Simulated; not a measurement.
**BGeNH+ (triplet): correlated methods under varied settings**

Aim: run BGeNH+ (triplet) at one geometry under a spread of methods and options, and see what each costs and gives.

Method: the settings change from run to run; program: unnamed code, Gaussian basis.

21 further runs of the same task are left out: 9 that didn't finish, 12 set aside as unsound or not needed.

### 1 The system

The geometry is a PBE0/def2-TZVP stationary point (not a proven minimum) of the parent state, kept for this charge and spin. No spin-orbit coupling is included. The filled d shell of Ge may be among the frozen orbitals whatever the setting's name suggests; the logs give the count.

4 atoms, charge 1, spin multiplicity 3.

Atoms are counted from 1 here; the program's logs count them from 0.

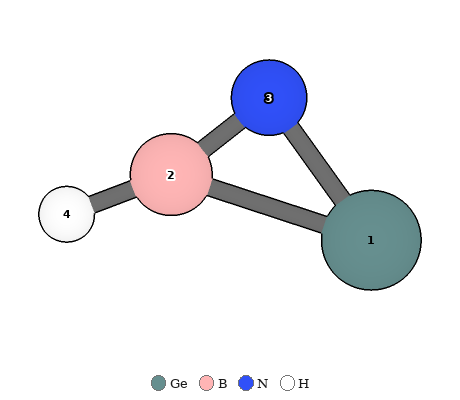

The structure; germanium teal, boron pink, nitrogen blue, hydrogen white; atoms are numbered from 1 in the order of the file.

Geometry (Å):

| atom | x (Å) | y (Å) | z (Å) |
| --- | --- | --- | --- |
| Ge1 | 0.00000 | 0.05954 | 0.50592 |
| B2 | 0.00000 | 0.45132 | -1.67582 |
| N3 | 0.00000 | -0.75389 | -1.15433 |
| H4 | 0.00000 | 1.34461 | -2.44518 |

### 2 HF/cc-pVDZ

File in.yaml:

```yaml
crystal:
  periodic: [false, false, false]
  atoms:
    - {symbol: Ge, position_ang: [0.000000, 0.059541, 0.505922]}
    - {symbol: B, position_ang: [0.000000, 0.451319, -1.675815]}
    - {symbol: N, position_ang: [0.000000, -0.753893, -1.154331]}
    - {symbol: H, position_ang: [0.000000, 1.344614, -2.445184]}
basis:
  gaussian: {orbitals: cc-pVDZ}
total_charge: 1
magnetization: {spin_polarized: false, initial_magnetization: 2}
hamiltonian: {xc: hf, pseudopotentials: {relativity: none}}
output: {forces: true, orbitals: {seedname: orbitals}}
```

Run with:

```console
> dft run in.yaml --threads 1 --pin off --events-out ev --progress --plain --max-ram 2393MiB
```

What it wrote:

```text
Functional definition: HF
  name "HF"
  cite "Fock, Z. Phys. 61, 126 (1930) doi:10.1007/BF01340294"
  parent pbe
  exchange = exact_x
  correlation = 0
640 factors; integrals over basis functions are off by at most 8.0e-4 eV
mean field evaluation 1: about -58621.1637 eV, gradient 5.6e1 eV
mean field evaluation 2: about -58621.2886 eV, gradient 5.6e1 eV
mean field evaluation 4: about -58631.4242 eV, gradient 7.1e0 eV
mean field evaluation 8: about -58631.8384 eV, gradient 8.9e-1 eV
mean field evaluation 16: about -58631.8624 eV, gradient 1.5e-5 eV
mean field evaluation 32: about -58631.8175 eV, gradient 4.8e-1 eV
mean field evaluation 64: about -58629.2075 eV, gradient 6.5e0 eV
mean field evaluation 96: about -58631.7089 eV, gradient 9.5e-1 eV
mean field evaluation 128: about -58630.2878 eV, gradient 2.1e0 eV
mean field evaluation 160: about -58631.4061 eV, gradient 3.8e0 eV
mean field evaluation 192: about -58630.3485 eV, gradient 8.1e0 eV
mean field evaluation 224: about -58631.7401 eV, gradient 9.0e-1 eV
mean field -58631.86244879 eV, -2154.6812028891 hartree, gradient 2.2e-5 eV, S^2 2.000000; 3 other end points of the search recorded, 0 dependent functions left out
the calculation of the forces begins
reference -58631.86244879 eV, -2154.6812028891 hartree; 23, 21 occupied and 37, 39 virtual orbitals, 640 factors
Total energy: -58631.86244879 eV, -2154.6812028891 hartree
Atom 0 at     0.000000     0.059541     0.505922 Å, force    -0.000000    -0.142079     0.580246 eV/Å
Atom 1 at     0.000000     0.451319    -1.675815 Å, force     0.000000     1.431483    -1.514152 eV/Å
Atom 2 at     0.000000    -0.753893    -1.154331 Å, force     0.000000    -1.247542     0.731600 eV/Å
Atom 3 at     0.000000     1.344614    -2.445184 Å, force     0.000000    -0.041862     0.202306 eV/Å
Dipole moment:    -0.000000     0.454723    -0.004103 e Å
```

It took 2.9 s on 1 thread of Arm Neoverse V2, shared host.

### 3 MP2 on UHF/6-31G*

File in.yaml:

```yaml
crystal:
  periodic: [false, false, false]
  atoms:
    - {symbol: Ge, position_ang: [0.000000, 0.059541, 0.505922]}
    - {symbol: B, position_ang: [0.000000, 0.451319, -1.675815]}
    - {symbol: N, position_ang: [0.000000, -0.753893, -1.154331]}
    - {symbol: H, position_ang: [0.000000, 1.344614, -2.445184]}
basis:
  gaussian: {orbitals: "6-31G*", fitting: {mean_field: def2-universal-jkfit}, point_charges: [{charge: 0.50, position_ang: [4.914, 0.369, 0.762]}]}
total_charge: 1
magnetization: {spin_polarized: true, initial_magnetization: 2}
correlation: {method: mp2, electrons: outside_noble_gas}
output: {forces: true}
```

Launched as before.

What it wrote, shortened:

```text
Functional definition: HF
  name "HF"
  cite "Fock, Z. Phys. 61, 126 (1930) doi:10.1007/BF01340294"
  parent pbe
[...]
436 factors; integrals over basis functions are off by at most 4.1e-2 eV
[...]
mean field -58623.62041220 eV, -2154.3783136313 hartree, gradient 2.6e-6 eV, S^2 2.038216; 11 other end points of the search recorded, 0 dependent functions left out
16 core orbitals not correlated: weight in the atoms' cores, before any rotation towards them, 0.997 or more for the frozen orbitals, at most 0.003 for the correlated occupied ones
reference -58623.62041220 eV, -2154.3783136313 hartree; 7, 5 occupied and 44, 46 virtual orbitals, 436 factors
second order -7.23157017 eV of doubles, -0.00000000 eV of singles
[...]
Total energy: -58630.85198237 eV, -2154.6440689332 hartree
Atom 0 at     0.000000     0.059541     0.505922 Å, force    -0.273553    -0.444110    -0.738174 eV/Å
Atom 1 at     0.000000     0.451319    -1.675815 Å, force    -0.079466     2.184196    -1.259994 eV/Å
Atom 2 at     0.000000    -0.753893    -1.154331 Å, force     0.069376    -1.739504     1.869735 eV/Å
Atom 3 at     0.000000     1.344614    -2.445184 Å, force     0.002260    -0.001072     0.103284 eV/Å
Dipole moment:    -0.051956     0.485035     0.075929 e Å
```

It took 5.5 s on 1 thread of Arm Neoverse V2, shared host.

From the report: ⟨S²⟩ of the determinant 2.038 (pure triplet: 2.00).

### 4 CCSD on UHF/STO-3G

File in.yaml:

```yaml
crystal:
  periodic: [false, false, false]
  atoms:
    - {symbol: Ge, position_ang: [0.000000, 0.059541, 0.505922]}
    - {symbol: B, position_ang: [0.000000, 0.451319, -1.675815]}
    - {symbol: N, position_ang: [0.000000, -0.753893, -1.154331]}
    - {symbol: H, position_ang: [0.000000, 1.344614, -2.445184]}
basis:
  gaussian: {orbitals: STO-3G}
total_charge: 1
magnetization: {spin_polarized: true, initial_magnetization: 2}
hamiltonian: {pseudopotentials: {relativity: scalar}}
correlation: {method: ccsd, electrons: outside_noble_gas}
accuracy: high
scf: {lower_state_search: off}
output: {forces: true}
```

Launched as before.

What it wrote, shortened:

```text
Functional definition: HF
  name "HF"
  cite "Fock, Z. Phys. 61, 126 (1930) doi:10.1007/BF01340294"
  parent pbe
[...]
447 factors; integrals over basis functions are off by at most 1.5e-8 eV
[...]
mean field -58422.31875713 eV, -2146.9806142546 hartree, gradient 2.7e-8 eV, S^2 2.044972; 0 other end points of the search recorded, 0 dependent functions left out
16 core orbitals not correlated, not the lowest: weight in the atoms' cores, before any rotation towards them, 0.975 or more for the frozen orbitals, at most 0.018 for the correlated occupied ones
reference -58422.31875713 eV, -2146.9806142546 hartree; 7, 5 occupied and 6, 8 virtual orbitals, 447 factors
second order -3.33046092 eV of doubles, -0.00000000 eV of singles
cycle   1  -3.61828674 eV  change   -2.9e-1 eV  update   1.1e-1
[...]
cycle  32  -4.08475848 eV  change  -5.7e-10 eV  update  3.3e-10
[...]
Total energy: -58426.40351561 eV, -2147.1307263600 hartree
Relativity: scalar
Atom 0 at     0.000000     0.059541     0.505922 Å, force    -0.000000    -0.307694    -1.936093 eV/Å
Atom 1 at     0.000000     0.451319    -1.675815 Å, force    -0.000000     4.252187    -0.842834 eV/Å
Atom 2 at     0.000000    -0.753893    -1.154331 Å, force     0.000000    -3.893459     2.813114 eV/Å
Atom 3 at     0.000000     1.344614    -2.445184 Å, force     0.000000    -0.051034    -0.034187 eV/Å
Dipole moment:    -0.000000     0.268665     0.175841 e Å
Checks for a lower state left out: starts, cluster_reference, orbital_swaps, neighbouring_geometries, increment
```

Wall time 0.99 s (1 thread of Arm Neoverse V2, shared host).

From the report: ⟨S²⟩ of the determinant 2.045 (pure triplet: 2.00); correlation -4.0848 eV; T1 0.038; largest double amplitude 0.11.

### 5 CCSD(T)/cc-pVDZ

File in.yaml:

```yaml
crystal:
  periodic: [false, false, false]
  atoms:
    - {symbol: Ge, position_ang: [0.000000, 0.059541, 0.505922]}
    - {symbol: B, position_ang: [0.000000, 0.451319, -1.675815]}
    - {symbol: N, position_ang: [0.000000, -0.753893, -1.154331]}
    - {symbol: H, position_ang: [0.000000, 1.344614, -2.445184]}
basis:
  gaussian: {orbitals: cc-pVDZ, point_charges: [{charge: -0.50, position_ang: [3.505, 0.598, -0.171]}]}
total_charge: 1
magnetization: {spin_polarized: true, initial_magnetization: 2}
hamiltonian: {xc: {name: r2SCAN}}
correlation: {method: ccsd_t, electrons: valence}
scf: {lower_state_search: light}
```

The command is unchanged.

What it wrote, shortened:

```text
Functional definition: r2SCAN
  name "r2SCAN"
  cite "Furness, Kaplan, Ning, Perdew & Sun, J. Phys. Chem. Lett. 11, 8208 (2020) doi:10.1021/acs.jpclett.0c02405"
  cite "Furness, Kaplan, Ning, Perdew & Sun, J. Phys. Chem. Lett. 11, 9248 (2020) doi:10.1021/acs.jpclett.0c03077"
  parent r2scan
[...]
640 factors; integrals over basis functions are off by at most 7.7e-4 eV
[...]
mean field -58688.94614033 eV, -2156.7789898608 hartree, gradient 1.6e-6 eV, S^2 2.009346; 5 other end points of the search recorded, 0 dependent functions left out
11 core orbitals not correlated: weight in the atoms' cores, before any rotation towards them, 1.000 or more for the frozen orbitals, at most 0.000 for the correlated occupied ones
reference -58633.41800205 eV, -2154.7383684174 hartree; 12, 10 occupied and 37, 39 virtual orbitals, 640 factors
second order -8.56112379 eV of doubles, -0.52267009 eV of singles
cycle   1  -8.59971922 eV  change    4.8e-1 eV  update   1.2e-1
[...]
cycle  16  -9.07837014 eV  change   -1.8e-5 eV  update   1.8e-5
perturbative correction -0.46577777 eV, -0.0171170175 hartree
Total energy: -58642.96214997 eV, -2155.0891093841 hartree
```

Wall time 13 s (1 thread of Arm Neoverse V2, shared host).

From the report: ⟨S²⟩ of the determinant 2.009 (pure triplet: 2.00); correlation -9.5441 eV; T1 0.017; largest double amplitude 0.06. The orbitals are Kohn-Sham ones, so correlation energy and T1 don't compare with those on Hartree-Fock orbitals.

### 6 BCCD(T) on UHF/cc-pVDZ

File in.yaml:

```yaml
crystal:
  periodic: [false, false, false]
  atoms:
    - {symbol: Ge, position_ang: [0.000000, 0.059541, 0.505922]}
    - {symbol: B, position_ang: [0.000000, 0.451319, -1.675815]}
    - {symbol: N, position_ang: [0.000000, -0.753893, -1.154331]}
    - {symbol: H, position_ang: [0.000000, 1.344614, -2.445184]}
basis:
  gaussian: {orbitals: cc-pVDZ}
total_charge: 1
magnetization: {spin_polarized: true, initial_magnetization: 2}
correlation: {method: bccd_t, electrons: outside_noble_gas, diis_vectors: 4}
scf: {omitted_lower_state_checks: [cluster_reference]}
output: {forces: true}
```

The command is unchanged.

What it wrote, shortened:

```text
Functional definition: HF
  name "HF"
  cite "Fock, Z. Phys. 61, 126 (1930) doi:10.1007/BF01340294"
  parent pbe
[...]
640 factors; integrals over basis functions are off by at most 8.0e-4 eV
[...]
mean field -58632.14456142 eV, -2154.6915703373 hartree, gradient 1.9e-6 eV, S^2 2.037802; 17 other end points of the search recorded, 0 dependent functions left out
16 core orbitals not correlated: weight in the atoms' cores, before any rotation towards them, 0.997 or more for the frozen orbitals, at most 0.003 for the correlated occupied ones
reference -58632.14456142 eV, -2154.6915703373 hartree; 7, 5 occupied and 37, 39 virtual orbitals, 640 factors
second order -7.23718466 eV of doubles, -0.00000000 eV of singles
cycle   1  -7.55777647 eV  change   -3.2e-1 eV  update   1.0e-1
[...]
cycle  23  -7.93093302 eV  change    4.3e-8 eV  update   2.5e-7
perturbative correction -0.42604710 eV, -0.0156569421 hartree
[...]
Total energy: -58640.50154154 eV, -2154.9986836922 hartree
Atom 0 at     0.000000     0.059541     0.505922 Å, force     0.000000     0.093865     0.397083 eV/Å
Atom 1 at     0.000000     0.451319    -1.675815 Å, force    -0.000000     3.097653    -1.367565 eV/Å
Atom 2 at     0.000000    -0.753893    -1.154331 Å, force    -0.000000    -3.365758     1.141675 eV/Å
Atom 3 at     0.000000     1.344614    -2.445184 Å, force     0.000000     0.174240    -0.171193 eV/Å
Dipole moment:    -0.000000     0.380408     0.017313 e Å
Checks for a lower state left out: cluster_reference
```

Run time: 14 s. Hardware: 1 thread of Arm Neoverse V2, shared host; peak memory 0.27 GiB.

From the report: ⟨S²⟩ of the determinant 2.038 (pure triplet: 2.00); correlation -8.3570 eV; largest double amplitude 0.06.

[end of part 1 of 2]
